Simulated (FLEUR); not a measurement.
**A series of single points on TiC**

System: TiC (Fm-3m, 2 atoms in the cell).
Method: Kohn-Sham DFT of a periodic cell, Xalpha, all-electron, no spin polarisation (FLEUR MaX-R8.1 (patched build s14)).

The 5 runs differ only in the geometry, by an even scaling of the cell at fixed fractional positions. The structure derives from a Materials Project entry.

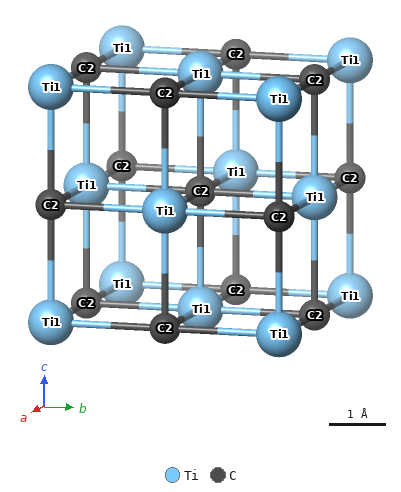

Figure 1. The structure of run 3 (ball-and-stick view of the cell 4 times as large as that of the calculation, set on its symmetry axes, seen slightly off an axis; atoms are numbered from 1 in the order of the input).

**Input of run 3**
```
<?xml version="1.0" encoding="UTF-8" standalone="no"?>
<fleurInput fleurInputVersion="0.39">
   <comment>
      TiC                                                                                                 
   </comment>
   <calculationSetup>
      <cutoffs Kmax="4.4" Gmax="13.6" GmaxXC="13.6" numbands="0"/>
      <scfLoop itmax="60" minDistance="0.00001" maxIterBroyd="15" imix="Anderson" alpha="0.05" precondParam="0.0" spinf="2.0"/>
      <coreElectrons ctail="T" frcor="F" kcrel="0" coretail_lmax="0"/>
      <xcFunctional name="x-a" relativisticCorrections="F"/>
      <magnetism jspins="1"/>
      <soc l_soc="F" theta="0.0" phi="0.0" spav="F"/>
      <expertModes spex="0" secvar="F"/>
      <geometryOptimization l_f="F" forcealpha="1.0" forcemix="BFGS" epsdisp="0.00001" epsforce="0.00001"/>
      <ldaU l_linMix="F" mixParam="0.05" spinf="1.0"/>
   </calculationSetup>
   <cell>
      <bzIntegration valenceElectrons="16.0" mode="hist" fermiSmearingEnergy="0.00183747">
         <kPointListSelection listName="default-1"/>
         <!-- k-points included here -->
         <xi:include xmlns:xi="http://www.w3.org/2001/XInclude" href="kpts.xml"> </xi:include>
      </bzIntegration>
      <!-- symmetry operations included here -->
      <xi:include xmlns:xi="http://www.w3.org/2001/XInclude" href="sym.xml"> </xi:include>
      <bulkLattice scale="1.0000000000">
         <bravaisMatrix>
            <row-1>    0.0000000000000000     4.0926154774783940     4.0926154774783940</row-1>
            <row-2>    4.0926154774783940     0.0000000000000000     4.0926154774783940</row-2>
            <row-3>    4.0926154774783940     4.0926154774783940     0.0000000000000000</row-3>
         </bravaisMatrix>
      </bulkLattice>
   </cell>
   <atomSpecies>
      <species name="Titanium (Ti)" element="Ti" atomicNumber="22">
         <mtSphere radius="2.08" gridPoints="711" logIncrement="0.017"/>
         <atomicCutoffs lmax="9" lnonsphr="7"/>
         <electronConfig flipSpins="F">
            <coreConfig>(1s1/2) (2s1/2) (2p1/2) (2p3/2)</coreConfig>
            <valenceConfig>(3s1/2) (3p1/2) (3p3/2) (4s1/2) (3d3/2) (3d5/2)</valenceConfig>
            <stateOccupation state="(3d3/2)" spinUp="0.400000" spinDown="0.400000"/>
            <stateOccupation state="(3d5/2)" spinUp="0.600000" spinDown="0.600000"/>
         </electronConfig>
         <energyParameters s="4" p="4" d="3" f="4"/>
         <lo type="SCLO" l="0" n="3" eDeriv="0"/>
         <lo type="SCLO" l="1" n="3" eDeriv="0"/>
         <lo type="SCLO" l="1" n="3" eDeriv="1"/>
         <lo type="SCLO" l="2" n="3" eDeriv="2"/>
         <lo type="SCLO" l="3" n="4" eDeriv="2"/>
      </species>
      <species name="Carbon (C)" element="C" atomicNumber="6">
         <mtSphere radius="1.59" gridPoints="543" logIncrement="0.019"/>
         <atomicCutoffs lmax="8" lnonsphr="6"/>
         <electronConfig flipSpins="F">
            <coreConfig>(1s1/2)</coreConfig>
            <valenceConfig>(2s1/2) (2p1/2) (2p3/2)</valenceConfig>
            <stateOccupation state="(2p1/2)" spinUp="0.333333" spinDown="0.333333"/>
            <stateOccupation state="(2p3/2)" spinUp="0.666667" spinDown="0.666667"/>
         </electronConfig>
         <energyParameters s="2" p="2" d="3" f="4"/>
         <lo type="SCLO" l="0" n="2" eDeriv="2"/>
         <lo type="SCLO" l="1" n="2" eDeriv="2"/>
         <lo type="SCLO" l="2" n="3" eDeriv="2"/>
      </species>
   </atomSpecies>
   <atomGroups>
      <atomGroup species="Titanium (Ti)">
         <relPos label="                   1">.0000000000 .0000000000 .0000000000</relPos>
         <force calculate="T" relaxXYZ="TTT"/>
      </atomGroup>
      <atomGroup species="Carbon (C)">
         <relPos label="                   2">1.000/2.000 1.000/2.000 1.000/2.000</relPos>
         <force calculate="T" relaxXYZ="TTT"/>
      </atomGroup>
   </atomGroups>
   <output dos="F" band="F" slice="F">
      <checks vchk="F" cdinf="F"/>
      <bandDOS minEnergy="-.5*Htr" maxEnergy="0.5*Htr" sigma="0.015" storeEVData="T"/>
      <vacuumDOS vacdos="F" integ="F" star="F" nstars="0" locx1="0.0" locy1="0.0" locx2="0.0" locy2="0.0" nstm="0" tworkf="0.0"/>
      <unfoldingBand unfoldBand="F" supercellX="1" supercellY="1" supercellZ="1"/>
      <plotting iplot="0" polar="F">
         <plot TwoD="T" vec1="  1.0  0.0  0.0" vec2="  0.0  1.0  0.0" vec3="  0.0  0.0  1.0" zero="  0.0  0.0  0.0" file="plot"/>
      </plotting>
      <chargeDensitySlicing numkpt="0" minEigenval="0.0" maxEigenval="0.0" nnne="0" pallst="F"/>
      <specialOutput eonly="F"/>
      <magneticCircularDichroism mcd="F" energyLo="-10.0" energyUp="0.0"/>
   </output>
  <!-- We include the file relax.xml here to enable relaxations (see documentation) -->
  <xi:include xmlns:xi="http://www.w3.org/2001/XInclude" href="relax.xml"> <xi:fallback/> </xi:include>
</fleurInput>
```

Command:
```bash
inpgen -f crystal.txt -profile fastHighL; fleur
```

Lattice vectors (Å) and fractional positions of run 3:
```
   0.000000    2.165719    2.165719
   2.165719    0.000000    2.165719
   2.165719    2.165719    0.000000
Ti  0.000000  0.000000  0.000000
C   0.500000  0.500000  0.500000
```

Run 2 has the same physical settings and fractional positions; its lattice vectors (Å) are:
```
   0.000000    2.136449    2.136449
   2.136449    0.000000    2.136449
   2.136449    2.136449    0.000000
```

**Results, with one run withheld**

```csv
run,volume per atom (Å³),"free energy per atom, from the lowest run given (meV)"
1,9.548,30.04
2,9.752,?
3,10.158,0.00
4,10.564,12.97
5,10.767,27.48
```

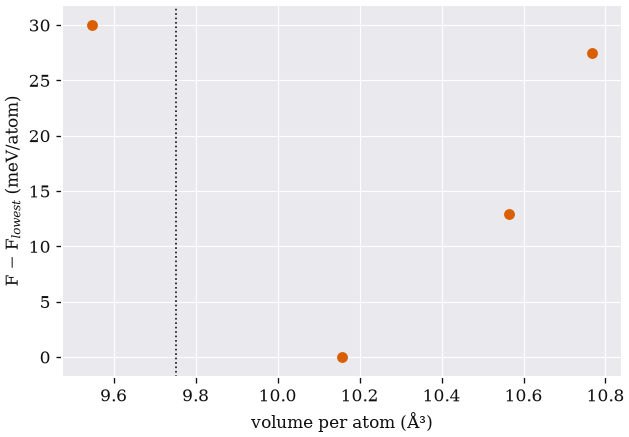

Figure 2. Free energy per atom of the runs given; the dotted line marks run 2.

Fit the runs given and predict run 2.

A quadratic polynomial in V^(−2/3) (the Birch–Murnaghan form), fitted to the 4 runs given, misses them by at most 0.01 meV per atom. With x = V^(−2/3) − 0.21205 Å⁻², it reads F = 0.75255 − 1100.3 x + 3.9332e+05 x² (meV per atom). At run 2 it gives 12.46 meV per atom, and the run itself gives 12.53. The fit has its minimum at 10.141 Å³ per atom, where V d²F/dV² gives 252 GPa: the bulk modulus at this level, since symmetry fixes the shape and the positions.

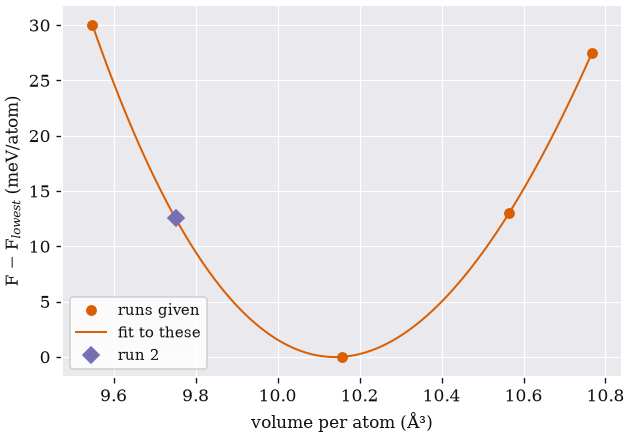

Figure 3. The fit and the withheld run.

**Output (run 2)**
```
Welcome to FLEUR        (www.flapw.de)
      MaX-Release 8.1          (www.max-centre.eu)

 ========== k-point set info ==========
 Selected k-point list: default-1
 k-point list type: mesh
 11 x 11 x 11
 Number of k points: 56

 ------------Calculation Setup---------------------------
 Number of OMP-threads    :            1
 Number of basis functions:          268
 Approximate size of matrices (H+S) per k-point:         0.001 GB
 --------------------------------------------------------

 Iteration:     1   Distance:      30.77112121 me/bohr^3

 Iteration:     2   Distance:      25.08776696 me/bohr^3

 Iteration:     3   Distance:       8.09859914 me/bohr^3

 Iteration:     4   Distance:       7.40425533 me/bohr^3

 Iteration:     5   Distance:       2.29152789 me/bohr^3

 Iteration:     6   Distance:       2.39210228 me/bohr^3

 Iteration:     7   Distance:       0.17198056 me/bohr^3

 Iteration:     8   Distance:       0.25716270 me/bohr^3

 Iteration:     9   Distance:       0.06825547 me/bohr^3

 Iteration:    10   Distance:       0.03230264 me/bohr^3

 Iteration:    11   Distance:       0.00401300 me/bohr^3

 Iteration:    12   Distance:       0.00233595 me/bohr^3

 Iteration:    13   Distance:       0.00018850 me/bohr^3

 Iteration:    14   Distance:       0.00003039 me/bohr^3

 Iteration:    15   Distance:       0.00000589 me/bohr^3

 ********************************************************************
 Run finished successfully
 Stop message:
   all done
 ********************************************************************
```

Timing: 5 timed runs behind this (Xalpha equation of state; inputs of 2 atoms) needed 11 to 14 s of wall time each (median 11 s), on one thread of AMD EPYC 9R14 (Zen 4). The hosts were shared with other jobs, which can slow a run.
